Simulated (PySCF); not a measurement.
## Single-point calculation, with input and output: C$_{5}$H$_{6}$

System: C$_{5}$H$_{6}$, multiplicity 3.
Method: M06-L/6-31G*, UKS (PySCF 2.14.0).

The geometry is that of the parent species in another charge or spin state. The geometry comes from this level: GFN2-xTB.

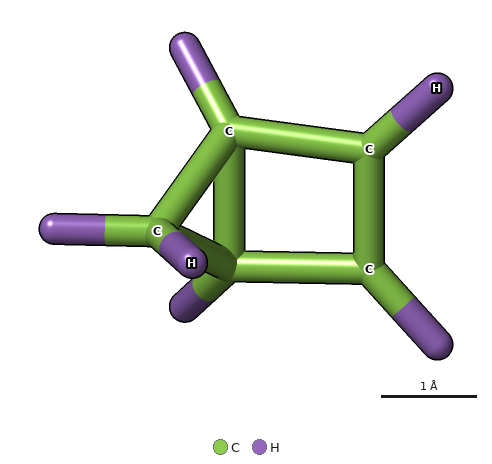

**Figure 1.** The structure (stick view, seen at a tilt). Bond lengths as drawn: C–C 1.33 to 1.51 Å and C–H 1.07 to 1.08 Å.

Input (run.py):
```python
from pyscf import gto, dft

system = gto.M(
    atom='geometry.xyz',
    basis='6-31g*',
    spin=2,
    charge=0,
    max_memory=1860,
    verbose=4,
)

mf = dft.UKS(system)
mf.xc = 'm06-l'
mf.grids.level = 5
mf.conv_tol = 1e-10
mf.kernel()
if not mf.converged:
    mf = mf.newton().run(mf.mo_coeff, mf.mo_occ)

etot = mf.e_tot
print('E = %.10f Eh' % etot)
```

File geometry.xyz:
```
11

C     -0.786060     0.266670    -1.052750
C     -0.834240    -0.933340    -0.479180
C      0.483590    -0.740670     0.241240
C      0.359150     0.502140     1.082050
C      0.537500     0.620810    -0.408060
H     -1.450680     0.841250    -1.669300
H     -1.553130    -1.730000    -0.442170
H      1.262350    -1.469460     0.374090
H     -0.595760     0.750580     1.523930
H      1.211150     0.761550     1.697100
H      1.366120     1.130480    -0.866950
```

Run on 1 thread of Arm Neoverse V2, 24 GiB of memory available, shared host.

Launched with:
```bash
OMP_NUM_THREADS=1 python run.py
```

The program's output:
```
PySCF version 2.14.0

[INPUT] num. atoms = 11
[INPUT] num. electrons = 36
[INPUT] charge = 0
[INPUT] spin (= nelec alpha-beta = 2S) = 2
[INPUT] symmetry False subgroup None
[INPUT] Mole.unit = angstrom
[INPUT] Symbol           X                Y                Z      unit          X                Y                Z       unit  Magmom
[INPUT]  1 C     -0.786060000000   0.266670000000  -1.052750000000 AA   -1.485438117476   0.503933265638  -1.989409177636 Bohr   0.0
[INPUT]  2 C     -0.834240000000  -0.933340000000  -0.479180000000 AA   -1.576485122157  -1.763756981102  -0.905518964369 Bohr   0.0
[INPUT]  3 C      0.483590000000  -0.740670000000   0.241240000000 AA    0.913852656578  -1.399663448682   0.455877530290 Bohr   0.0
[INPUT]  4 C      0.359150000000   0.502140000000   1.082050000000 AA    0.678695137638   0.948907076189   2.044778153086 Bohr   0.0
[INPUT]  5 C      0.537500000000   0.620810000000  -0.408060000000 AA    1.015727791954   1.173160875391  -0.771121642390 Bohr   0.0
[INPUT]  6 H     -1.450680000000   0.841250000000  -1.669300000000 AA   -2.741387894384   1.589732102290  -3.154519819736 Bohr   0.0
[INPUT]  7 H     -1.553130000000  -1.730000000000  -0.442170000000 AA   -2.934990335846  -3.269226195498  -0.835580200499 Bohr   0.0
[INPUT]  8 H      1.262350000000  -1.469460000000   0.374090000000 AA    2.385495773345  -2.776876951003   0.706927645939 Bohr   0.0
[INPUT]  9 H     -0.595760000000   0.750580000000   1.523930000000 AA   -1.125823235971   1.418390634576   2.879810333008 Bohr   0.0
[INPUT] 10 H      1.211150000000   0.761550000000   1.697100000000 AA    2.288741795767   1.439120930163   3.207054205999 Bohr   0.0
[INPUT] 11 H      1.366120000000   1.130480000000  -0.866950000000 AA    2.581592653291   2.136297589298  -1.638298063692 Bohr   0.0

nuclear repulsion = 161.45961015706
number of shells = 42
number of NR pGTOs = 159
number of NR cGTOs = 82
basis = 6-31g*
ecp = {}

******** <class 'pyscf.dft.uks.UKS'> ********
method = UKS
initial guess = minao
damping factor = 0
level_shift factor = 0
DIIS = <class 'pyscf.scf.diis.CDIIS'>
diis_start_cycle = 1
diis_space = 8
diis_damp = 0
SCF conv_tol = 1e-10
SCF conv_tol_grad = None
SCF max_cycles = 50
direct_scf = True
direct_scf_tol = 1e-13
number electrons alpha = 19  beta = 17
XC library pyscf.dft.libxc version 7.0.0
    S. Lehtola, C. Steigemann, M. J.T. Oliveira, and M. A.L. Marques.,  SoftwareX 7, 1–5 (2018)
XC functionals = m06-l
    Y. Zhao and D. G. Truhlar.,  Theor. Chem. Acc. 120, 215 (2008)
radial grids:
    Treutler-Ahlrichs [JCP 102, 346 (1995); DOI:10.1063/1.469408] (M4) radial grids

becke partition: Becke, JCP 88, 2547 (1988); DOI:10.1063/1.454033
pruning grids: <function nwchem_prune>
grids dens level: 5
symmetrized grids: False
atomic radii adjust function: <function treutler_atomic_radii_adjust>
small_rho_cutoff = 0
Set gradient conv threshold to 1e-05
tot grids = 356136
init E= -194.684684388157
  alpha nocc = 19  HOMO = -0.10179805782664  LUMO = 0.0369697035554211
  beta  nocc = 17  HOMO = -0.367988294907014  LUMO = -0.283560406251034

WARN: HOMO -0.10179805782664 >= LUMO -0.283560406251034

cycle= 1 E= -193.803095264468  delta_E= 0.882  |g|= 0.311  |ddm|= 2.36
  alpha nocc = 19  HOMO = 0.0356814489659985  LUMO = 0.124698014468852
  beta  nocc = 17  HOMO = -0.200613827606533  LUMO = -0.0680410146782791

WARN: HOMO 0.0356814489659985 >= LUMO -0.0680410146782791

cycle= 2 E= -193.757570509395  delta_E= 0.0455  |g|= 0.44  |ddm|= 0.958
  alpha nocc = 19  HOMO = -0.0519484783145732  LUMO = 0.110337703818811
  beta  nocc = 17  HOMO = -0.254331742739581  LUMO = -0.148417495641348

WARN: HOMO -0.0519484783145732 >= LUMO -0.148417495641348

cycle= 3 E= -193.862112129406  delta_E= -0.105  |g|= 0.0807  |ddm|= 0.714
  alpha nocc = 19  HOMO = -0.0524997387622719  LUMO = 0.101620128281067
  beta  nocc = 17  HOMO = -0.269445476751511  LUMO = -0.146400585880897

WARN: HOMO -0.0524997387622719 >= LUMO -0.146400585880897

cycle= 4 E= -193.864705744435  delta_E= -0.00259  |g|= 0.0594  |ddm|= 0.152
  alpha nocc = 19  HOMO = -0.0573598208860133  LUMO = 0.104165676076321
  beta  nocc = 17  HOMO = -0.265200103504297  LUMO = -0.142884061538068

WARN: HOMO -0.0573598208860133 >= LUMO -0.142884061538068

cycle= 5 E= -193.866633448091  delta_E= -0.00193  |g|= 0.0106  |ddm|= 0.0808
  alpha nocc = 19  HOMO = -0.0591962612090251  LUMO = 0.104481947800309
  beta  nocc = 17  HOMO = -0.265518898955748  LUMO = -0.140796338760607

WARN: HOMO -0.0591962612090251 >= LUMO -0.140796338760607

cycle= 6 E= -193.866727150113  delta_E= -9.37e-05  |g|= 0.00377  |ddm|= 0.029
  alpha nocc = 19  HOMO = -0.0596561896893886  LUMO = 0.104772656454669
  beta  nocc = 17  HOMO = -0.265059888608046  LUMO = -0.139929973518928

WARN: HOMO -0.0596561896893886 >= LUMO -0.139929973518928

cycle= 7 E= -193.866735797158  delta_E= -8.65e-06  |g|= 0.00185  |ddm|= 0.00952
  alpha nocc = 19  HOMO = -0.059850417417461  LUMO = 0.104776034005771
  beta  nocc = 17  HOMO = -0.265226237754639  LUMO = -0.139960693782419

WARN: HOMO -0.059850417417461 >= LUMO -0.139960693782419

cycle= 8 E= -193.866737508315  delta_E= -1.71e-06  |g|= 0.000718  |ddm|= 0.00283
  alpha nocc = 19  HOMO = -0.0598247032322834  LUMO = 0.104791542731413
  beta  nocc = 17  HOMO = -0.265179339043749  LUMO = -0.139900101189802

WARN: HOMO -0.0598247032322834 >= LUMO -0.139900101189802

cycle= 9 E= -193.866737785002  delta_E= -2.77e-07  |g|= 0.000121  |ddm|= 0.00157
  alpha nocc = 19  HOMO = -0.05982208680597  LUMO = 0.104789956618799
  beta  nocc = 17  HOMO = -0.265185035118855  LUMO = -0.139910584843952

WARN: HOMO -0.05982208680597 >= LUMO -0.139910584843952

cycle= 10 E= -193.866737796162  delta_E= -1.12e-08  |g|= 2.47e-05  |ddm|= 0.000258
  alpha nocc = 19  HOMO = -0.0598223949408756  LUMO = 0.104790643046353
  beta  nocc = 17  HOMO = -0.265184217931024  LUMO = -0.139909508473481

WARN: HOMO -0.0598223949408756 >= LUMO -0.139909508473481

cycle= 11 E= -193.866737796825  delta_E= -6.62e-10  |g|= 8.27e-06  |ddm|= 6.32e-05
  alpha nocc = 19  HOMO = -0.0598248067346669  LUMO = 0.104789986752515
  beta  nocc = 17  HOMO = -0.265186426078919  LUMO = -0.139911451828319

WARN: HOMO -0.0598248067346669 >= LUMO -0.139911451828319

cycle= 12 E= -193.866737796868  delta_E= -4.27e-11  |g|= 4.75e-06  |ddm|= 2.17e-05
  alpha nocc = 19  HOMO = -0.0598225442355025  LUMO = 0.104790274610375
  beta  nocc = 17  HOMO = -0.26518544577306  LUMO = -0.139909619832031
```

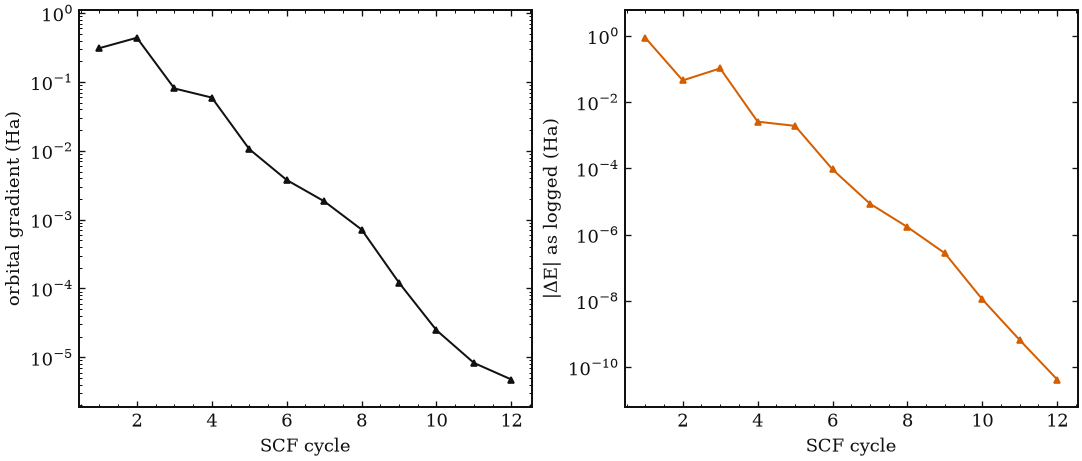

**Figure 2.** Convergence of the self-consistent field: orbital gradient and size of the energy change against the SCF cycle. The residual falls almost steadily, with no more than small rises.

```
WARN: HOMO -0.0598225442355025 >= LUMO -0.139909619832031

Extra cycle  E= -193.866737796851  delta_E= 1.65e-11  |g|= 7.36e-06  |ddm|= 1.58e-05
converged SCF energy = -193.866737796851  <S^2> = 2.0094868  2S+1 = 3.0063179
E = -193.8667377969 Eh
```

Summary:

- outcome: converged
- total energy: −193.866738 hartree
- basis functions: 82
- ⟨S²⟩: 2.009
- dipole moment: 0.59 D
- wall time: 83 s
- peak memory: 0.5 GiB

Remarks:

Further notes kept with the run: logged alpha LUMO and gap are faulty.
